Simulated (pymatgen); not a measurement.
# Na₃Cu₂SbO₆: X-ray powder diffraction

Na₃Cu₂SbO₆ is monoclinic, space group C2/m (No. 12). The X-ray powder pattern was calculated from the crystal structure from 1° to 30° for X-rays of 1 Å (kinematic theory, neutral, spherical atoms, the atoms at rest). Lines under 0.5 % of the strongest are left out.

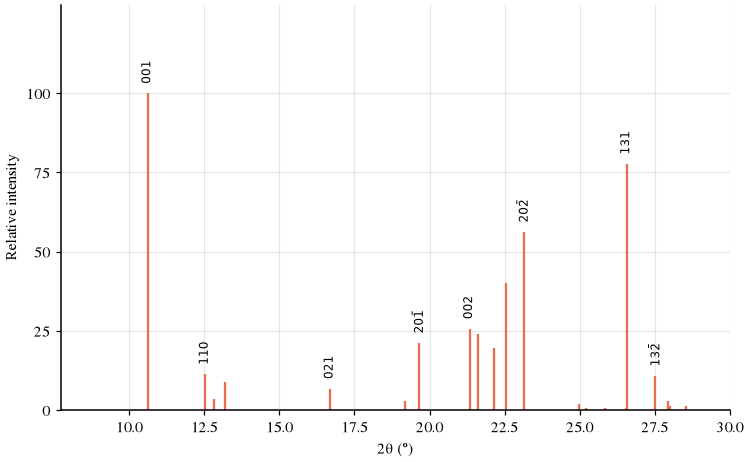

**Which spacing of lattice planes gives the strongest line?** d = λ / (2 sin θ) = 1.0000 / (2 × sin 5.310°) = 5.403 Å; the planes are (001).

**Where would the line at 22.54° stand with Co Kα radiation (1.79026 Å)?** The spacing stays at 2.559 Å, so sin θ = 1.79026 / (2 × 2.559) = 0.3498 and 2θ = 41.0°.

Run time: 1.4 s on 1 thread of Arm Neoverse V2, shared host (pymatgen, X-ray powder pattern, Na3Cu2SbO6).
